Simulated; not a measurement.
# Ag 4d states at the surface of Ag

A free-standing slab of Ag with (110) faces, 8 atomic layers thick. Computed with PBEsol (a plane-wave cutoff of 420 eV and 10 × 14 × 1 k-points). Curves are smoothed (Gaussian, σ = 0.15 eV).

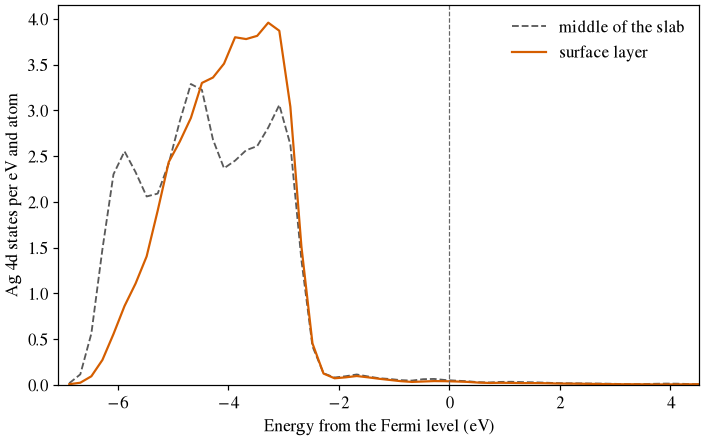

In the range drawn the filled Ag 4d states of a surface atom lie at −4.03 eV on average, those of an atom in the middle of the slab at −4.38 eV. At the Fermi level the surface atom has 0.040 Ag 4d states per eV, the inner one 0.052.

So thin a slab has no true bulk in its middle.

Measured cost: 20 s on 8 threads of Arm Neoverse V2, shared host (SCF, states at listed k-points and DOS, PBEsol, Ag, 8 atoms, k-mesh 10×14×1, cutoff 420 eV).
